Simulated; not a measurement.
**Geometry relaxation of CrB (part 1 of 2)**

- system: CrB (Cmcm, 4 atoms in the cell)
- method: DFT r2SCAN, scalar-relativistic, plane waves, PAW, no spin polarisation

The structure derives from an entry of the Crystallography Open Database.

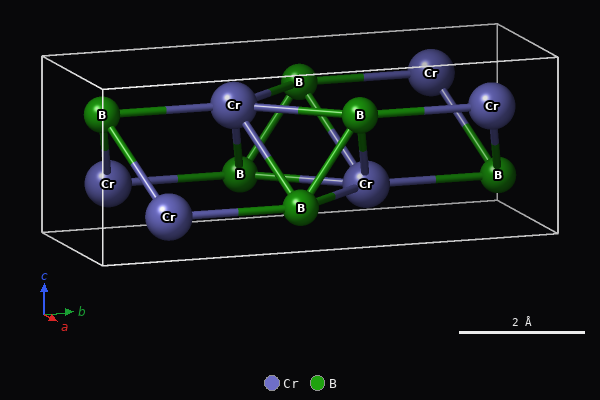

Fig. 1: The input geometry (ball-and-stick view of the cell 2 times as large as that of the calculation, set on its symmetry axes, seen slightly off an axis). Near neighbours in the crystal (not all of them lie inside the picture): Cr has 7 B at 2.14 to 2.26 Å; B has 2 B at 1.77 Å and 7 Cr at 2.14 to 2.26 Å.

### The input
```yaml
crystal:
  lattice:
    - [1.4497957126, -3.8991244383, 0.0]
    - [1.4497957126, 3.8991244383, 0.0]
    - [0.0, 0.0, 2.9018206168]
  atoms:
    - { symbol: Cr, position: [0.8545496188, 0.1454503812, 0.25] }
    - { symbol: Cr, position: [0.1454503812, 0.8545496188, 0.75] }
    - { symbol: B, position: [0.5651568183, 0.4348431817, 0.25] }
    - { symbol: B, position: [0.4348431817, 0.5651568183, 0.75] }
basis:
  ecutwfc: 500
kpoints:
  mp_grid: { grid: [16, 16, 14] }
hamiltonian:
  xc: r2scan
scf:
  occupations: { method: gaussian, width: 0.1 }
output:
  forces: true
  stress: true
  eigenvalues: true
  write_density: true
  write_potential: true
  elf: true
  volumetric_format: npy
relax:
  adjacent_minimum: "off"
  f_tol: 0.005
  max_steps: 80
  cell: { stress_tol: 0.05 }
```

Machine: 2 threads of Intel Xeon @ 2.50GHz (Skylake/Cascade Lake), 189 GiB of memory available, shared host.

Command:
```bash
dft run input.yaml --threads 2 --pin off --max-ram 5120MiB --backend cpu --events-out ev --progress --plain --runs-dir out
```

### What the program printed
```
Engine: dft, x86_64-unknown-linux-gnu
Pseudopotentials: kind: paw
Pseudopotential: Cr, paw, valence charge 14, recommended cutoff 500 eV (meta_gga), Cr.paw
Pseudopotential: B, paw, valence charge 3, recommended cutoff 500 eV (meta_gga), B.paw
Functional definition: r2SCAN
  parameter k0 = 0.174
  parameter k1 = 0.065
  parameter a1 = 4.9479
  exchange = r2scan_x(k0 = k0, k1 = k1, a1 = a1)
  correlation = r2scan_c
Crystal: 4 atoms, lattice volume = 32.808 Å³
Basis set: ecut = 500 eV, 833 PW (Γ), exchange–correlation on 128×128×96 points (64 copies of the dense FFT grid, shifted against one another)
Bands: 21, of which v1, the nominal top of the filled ones, is band 17 counted from 1 (16 counted from 0)
Symmetry: 8 space group operations
Space group: Cmcm (ITA 63), of the structure as read, at distance tolerance 3.2e-5 Å
k-points: 584 of 3584
Non-local potential: Cr, projectors of the file, l = 0: 3, l = 1: 2, l = 2: 3, l = 3: 1
Non-local potential: B, projectors of the file, l = 0: 2, l = 1: 2, l = 2: 1
PAW form: soft (Blöchl's): semilocal exchange-correlation on the pseudo side does not see the compensation charge
PAW frozen core: Cr, regenerated for the run's functional (the file was generated under x = pbe(κ = 0.804, μ = 0.2195149727645171), c = pbe(β = 0.06672455060314922))
PAW frozen core: B, regenerated for the run's functional (the file was generated under x = pbe(κ = 0.804, μ = 0.2195149727645171), c = pbe(β = 0.06672455060314922))
PAW one-centre angular grid: Cr, 590 points (default); XC on 160 Gauss nodes
PAW one-centre angular grid: B, 302 points (default); XC on 160 Gauss nodes
Initial density: superposition of atomic densities (neutral atoms: chi_scale 0, normalization atom), corrected by the library's trained network
Initial wavefunctions: pseudopotential atomic-orbital guess
Functional: x = r2scan, c = r2scan; τ floored in thin density (d = 2e-4 eV/Å³)
SCF iter   1: F=—  HF=-7080.167713 eV  |F-HF|=—  |Δ(HF+E_count)|=         —  Δρ=1.27e-2  dr2=3.15e-2  dr2_τ=2.85e-1  ethr=1.77e-3  ⟨swp⟩=4.9  Hψ=47361  notcnv=0
preconditioner: auto → Kerker (q_TF=auto, 2.745 Å⁻¹)  [metal: Δε(μ)=0.008 eV  Ē_g=6.042 eV  σ=0.100 eV  W_gap=0.05  n_scr=12 (ndim 8)  ℏωp=27.5 eV  f_vac=0.000  D(μ)=2.35/eV (n_scr^D=26)]
SCF iter   2: F=—  HF=-7080.196633 eV  |F-HF|=—  |Δ(HF+E_count)|=   2.89e-2  Δρ=7.24e-3  dr2=1.34e-2  dr2_τ=8.54e-4  ethr=9.27e-5  ⟨swp⟩=2.0  Hψ=26960  notcnv=0  defer=99
SCF iter   3: F=—  HF=-7080.196203 eV  |F-HF|=—  |Δ(HF+E_count)|=   4.30e-4  Δρ=4.00e-3  dr2=3.26e-3  dr2_τ=2.19e-4  ethr=3.94e-5  ⟨swp⟩=2.1  Hψ=14894  notcnv=0  defer=99
SCF iter   4: F=—  HF=-7080.196481 eV  |F-HF|=—  |Δ(HF+E_count)|=   2.78e-4  Δρ=4.55e-4  dr2=5.91e-5  dr2_τ=1.11e-5  ethr=9.59e-6  ⟨swp⟩=2.0  Hψ=17215  notcnv=0  defer=99
SCF iter   5: F=—  HF=-7080.196490 eV  |F-HF|=—  |Δ(HF+E_count)|=   8.23e-6  Δρ=1.67e-4  dr2=9.15e-6  dr2_τ=3.47e-7  ethr=1.74e-7  ⟨swp⟩=2.7  Hψ=18238  notcnv=0  defer=99
SCF iter   6: F=—  HF=-7080.196489 eV  |F-HF|=—  |Δ(HF+E_count)|=   3.70e-7  Δρ=3.66e-5  dr2=5.36e-7  dr2_τ=2.39e-8  ethr=2.69e-8  ⟨swp⟩=2.2  Hψ=18460  notcnv=0  defer=99
SCF iter   7: F=-7080.196489 eV  HF=-7080.196489 eV  |F-HF|=1.67e-8  |Δ(HF+E_count)|=   1.47e-8  Δρ=9.37e-6  dr2=3.20e-8  dr2_τ=5.71e-10  ethr=2.94e-10  ⟨swp⟩=9.4  Hψ=80023  notcnv=0
SCF 1 converged in 7 iterations: F = -7080.196489 eV  dr2 = 3.20e-8
  greatest PAW one-centre occupation: 1.000 electrons in one spin orbital (limit 2), on the Cr atom at site 1 (counted from 0), in its partial waves of l = 0
relax step   1: F+E_penalty+E_count = -7080.19648924 eV  Δ(F+E_penalty+E_count) = +0.000e0 eV  max|allowed force component| = 2.970e-2 eV/Å  Δτ_max = 0.0000 Å  P = +0.192 GPa  Ω = 32.808 Å³  (7 SCF iters, dr2 threshold 1.00e-7 eV, accepted)
Crystal: 4 atoms, lattice volume = 32.828 Å³
Initial density: handed on by an earlier stage of this run
Initial wavefunctions: those handed on with the density
iter 1 solved again at ethr=8.71e-8 eV; its pass at ethr=3.10e-3 eV (dr2=2.96e-5 eV) is discarded
SCF iter   1: F=—  HF=-7080.196490 eV  |F-HF|=—  |Δ(HF+E_count)|=         —  Δρ=3.06e-4  dr2=2.84e-5  dr2_τ=1.83e-4  ethr=8.71e-8  ⟨swp⟩=2.0  Hψ=62472  notcnv=0
preconditioner: auto → Kerker (q_TF=auto, 2.744 Å⁻¹)  [metal: Δε(μ)=0.011 eV  Ē_g=5.991 eV  σ=0.100 eV  W_gap=0.06  n_scr=12 (ndim 8)  ℏωp=27.5 eV  f_vac=0.000  D(μ)=2.37/eV (n_scr^D=26)]
SCF iter   2: F=—  HF=-7080.196630 eV  |F-HF|=—  |Δ(HF+E_count)|=   1.40e-4  Δρ=1.64e-4  dr2=9.13e-6  dr2_τ=3.34e-7  ethr=8.37e-8  ⟨swp⟩=2.0  Hψ=22253  notcnv=0
SCF iter   3: F=—  HF=-7080.196629 eV  |F-HF|=—  |Δ(HF+E_count)|=   6.96e-7  Δρ=8.48e-5  dr2=2.62e-6  dr2_τ=9.00e-8  ethr=2.69e-8  ⟨swp⟩=2.0  Hψ=16630  notcnv=0
SCF iter   4: F=-7080.196628 eV  HF=-7080.196628 eV  |F-HF|=2.12e-7  |Δ(HF+E_count)|=   6.13e-7  Δρ=2.14e-5  dr2=3.08e-7  dr2_τ=1.45e-8  ethr=1.18e-9  ⟨swp⟩=6.2  Hψ=76434  notcnv=0
SCF 2 converged in 4 iterations: F = -7080.196628 eV  dr2 = 3.08e-7
relax step   2: F+E_penalty+E_count = -7080.19662810 eV  Δ(F+E_penalty+E_count) = -1.389e-4 eV  max|allowed force component| = 1.738e-2 eV/Å  Δτ_max = 0.0009 Å  P = +0.047 GPa  Ω = 32.828 Å³  energy of the carried Pulay correction = -1.178e-5 eV  (4 SCF iters, dr2 threshold 4.00e-7 eV, accepted)
Crystal: 4 atoms, lattice volume = 32.837 Å³
iter 1 solved again at ethr=4.12e-8 eV; its pass at ethr=3.10e-3 eV (dr2=1.40e-5 eV) is discarded
SCF iter   1: F=—  HF=-7080.196613 eV  |F-HF|=—  |Δ(HF+E_count)|=         —  Δρ=1.75e-4  dr2=1.36e-5  dr2_τ=4.54e-5  ethr=4.12e-8  ⟨swp⟩=2.4  Hψ=58788  notcnv=0
preconditioner: auto → Kerker (q_TF=auto, 2.744 Å⁻¹)  [metal: Δε(μ)=0.009 eV  Ē_g=5.990 eV  σ=0.100 eV  W_gap=0.05  n_scr=12 (ndim 8)  ℏωp=27.5 eV  f_vac=0.000  D(μ)=2.37/eV (n_scr^D=26)]
SCF iter   2: F=—  HF=-7080.196644 eV  |F-HF|=—  |Δ(HF+E_count)|=   3.09e-5  Δρ=1.00e-4  dr2=5.22e-6  dr2_τ=8.19e-8  ethr=3.99e-8  ⟨swp⟩=2.0  Hψ=22218  notcnv=0
SCF iter   3: F=—  HF=-7080.196643 eV  |F-HF|=—  |Δ(HF+E_count)|=   1.05e-6  Δρ=5.73e-5  dr2=1.09e-6  dr2_τ=3.41e-8  ethr=1.53e-8  ⟨swp⟩=2.0  Hψ=17126  notcnv=0
SCF iter   4: F=—  HF=-7080.196642 eV  |F-HF|=—  |Δ(HF+E_count)|=   2.96e-7  Δρ=1.42e-5  dr2=1.25e-7  dr2_τ=3.58e-9  ethr=3.20e-9  ⟨swp⟩=2.2  Hψ=18148  notcnv=0
SCF iter   5: F=-7080.196642 eV  HF=-7080.196642 eV  |F-HF|=1.17e-8  |Δ(HF+E_count)|=   2.60e-8  Δρ=9.14e-6  dr2=3.13e-8  dr2_τ=6.48e-10  ethr=1.23e-10  ⟨swp⟩=7.3  Hψ=64533  notcnv=0
SCF 3 converged in 5 iterations: F = -7080.196642 eV  dr2 = 3.13e-8
relax step   3: F+E_penalty+E_count = -7080.19664233 eV  Δ(F+E_penalty+E_count) = -1.423e-5 eV  max|allowed force component| = 6.081e-3 eV/Å  Δτ_max = 0.0005 Å  P = -0.021 GPa  Ω = 32.837 Å³  energy of the carried Pulay correction = -1.760e-5 eV  (5 SCF iters, dr2 threshold 4.17e-8 eV, accepted)
Crystal: 4 atoms, lattice volume = 32.836 Å³
iter 1 solved again at ethr=3.23e-9 eV; its pass at ethr=3.10e-3 eV (dr2=1.10e-6 eV) is discarded
SCF iter   1: F=—  HF=-7080.196645 eV  |F-HF|=—  |Δ(HF+E_count)|=         —  Δρ=4.20e-5  dr2=1.03e-6  dr2_τ=5.02e-7  ethr=3.23e-9  ⟨swp⟩=1.2  Hψ=53530  notcnv=0
SCF iter   2: F=—  HF=-7080.196645 eV  |F-HF|=—  |Δ(HF+E_count)|=   1.77e-7  Δρ=2.35e-5  dr2=2.79e-7  dr2_τ=6.53e-9  ethr=3.02e-9  ⟨swp⟩=2.1  Hψ=16448  notcnv=0
SCF iter   3: F=—  HF=-7080.196645 eV  |F-HF|=—  |Δ(HF+E_count)|=   5.12e-8  Δρ=1.18e-5  dr2=9.21e-8  dr2_τ=2.11e-9  ethr=8.19e-10  ⟨swp⟩=2.0  Hψ=16506  notcnv=0
SCF iter   4: F=—  HF=-7080.196645 eV  |F-HF|=—  |Δ(HF+E_count)|=   1.94e-8  Δρ=2.76e-6  dr2=2.68e-9  dr2_τ=1.15e-10  ethr=2.71e-10  ⟨swp⟩=2.0  Hψ=17378  notcnv=0
SCF iter   5: F=-7080.196645 eV  HF=-7080.196645 eV  |F-HF|=6.91e-11  |Δ(HF+E_count)|=  4.81e-10  Δρ=7.79e-7  dr2=1.99e-10  dr2_τ=1.41e-11  ethr=6.80e-12  ⟨swp⟩=6.2  Hψ=57693  notcnv=0
SCF 4 converged in 5 iterations: F = -7080.196645 eV  dr2 = 1.99e-10
relax step   4: F+E_penalty+E_count = -7080.19664509 eV  Δ(F+E_penalty+E_count) = -2.755e-6 eV  max|allowed force component| = 2.234e-3 eV/Å  Δτ_max = 0.0002 Å  P = -0.004 GPa  Ω = 32.836 Å³  energy of the carried Pulay correction = -1.676e-5 eV  (5 SCF iters, dr2 threshold 2.31e-9 eV, accepted)
Initial wavefunctions: pseudopotential atomic-orbital guess (no wavefunctions were taken with the density)
iter 1 solved again at ethr=6.67e-8 eV; its pass at ethr=3.10e-3 eV (dr2=2.27e-5 eV) is discarded
SCF iter   1: F=—  HF=-7080.196666 eV  |F-HF|=—  |Δ(HF+E_count)|=         —  Δρ=3.76e-6  dr2=5.66e-10  dr2_τ=1.22e-9  ethr=6.67e-8  ⟨swp⟩=3.0  Hψ=80710  notcnv=0
eigensolver tolerance schedule: the retry pair's looser diagonalisation over-reported the residual by 40029.92 of it (diagonalisation noise at 6.19 of the residual, at the tolerance the schedule requests for it); recorded, not acted on — ethr = c·dr2/N_el stays at c = 1.0e-1
SCF iter   2: F=—  HF=-7080.196663 eV  |F-HF|=—  |Δ(HF+E_count)|=   2.47e-6  Δρ=2.25e-6  dr2=4.51e-10  dr2_τ=3.65e-10  ethr=1.67e-12  ⟨swp⟩=3.0  Hψ=25971  notcnv=0
SCF iter   3: F=—  HF=-7080.196663 eV  |F-HF|=—  |Δ(HF+E_count)|=  5.51e-10  Δρ=6.48e-7  dr2=1.01e-10  dr2_τ=2.72e-11  ethr=1.33e-12  ⟨swp⟩=2.0  Hψ=17602  notcnv=0
SCF iter   4: F=-7080.196663 eV  HF=-7080.196663 eV  |F-HF|=2.73e-12  |Δ(HF+E_count)|=  1.91e-11  Δρ=1.45e-7  dr2=8.72e-12  dr2_τ=7.41e-13  ethr=1.00e-12  ⟨swp⟩=4.0  Hψ=54624  notcnv=0
SCF 5 converged in 4 iterations: F = -7080.196663 eV  dr2 = 8.72e-12
relax step   5: F+E_penalty+E_count = -7080.19666322 eV  Δ(F+E_penalty+E_count) = -1.813e-5 eV  max|allowed force component| = 2.224e-3 eV/Å  Δτ_max = 0.0000 Å  P = -0.004 GPa  Ω = 32.836 Å³  stress off target by 7.48e-3 GPa  SCF on the basis re-selected at this cell (its energy is not comparable with the rows above)  (4 SCF iters)
```

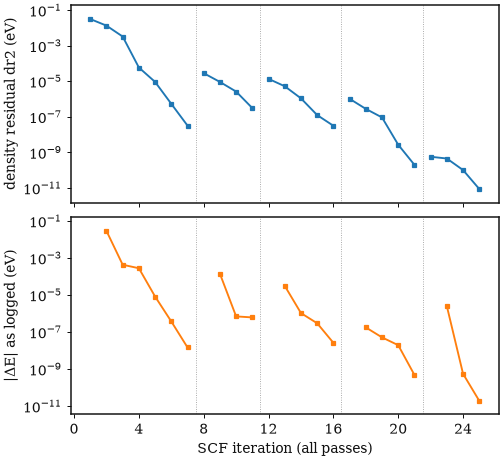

Fig. 2: Convergence of the self-consistent field: density residual dr2 and size of the energy change against the SCF iteration. The dotted lines part the SCF passes of the relaxation: geometry steps, rejected trials and re-solves on a re-selected basis. The 5 passes take 4 to 7 iterations each, 25 in all.

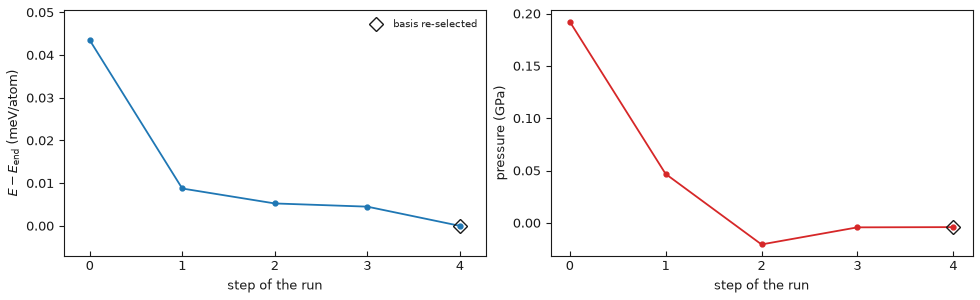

Fig. 3: Progress of the relaxation, step by step (the first geometry is step 0 here and step 1 in the log). Over 3 geometry steps the energy falls by next to nothing (0.0 meV per atom). The largest force component goes from 0.03 to 0.0022 eV/Å. Pressure: 0.19 GPa at the start and 0.00 GPa at the end. No atom moves by more than 0.005 Å relative to the cell. The volume changes by +0.1 %, with a 2.900 → 2.904 Å (+0.2 %), b 7.798 → 7.795 Å (0.0 %), c 2.902 → 2.901 Å (0.0 %). The space group stays Cmcm (No. 63). A last SCF at the same geometry on a re-selected plane-wave basis shifts the energy by next to nothing (0.0 meV per atom).

Run time: the r2SCAN cell relaxation behind this (4 atoms in its input) took 4.1 min on 2 threads of Intel Xeon at 2.5 GHz (Skylake/Cascade Lake). The machine was shared, so the time is rough. The program was a development build.
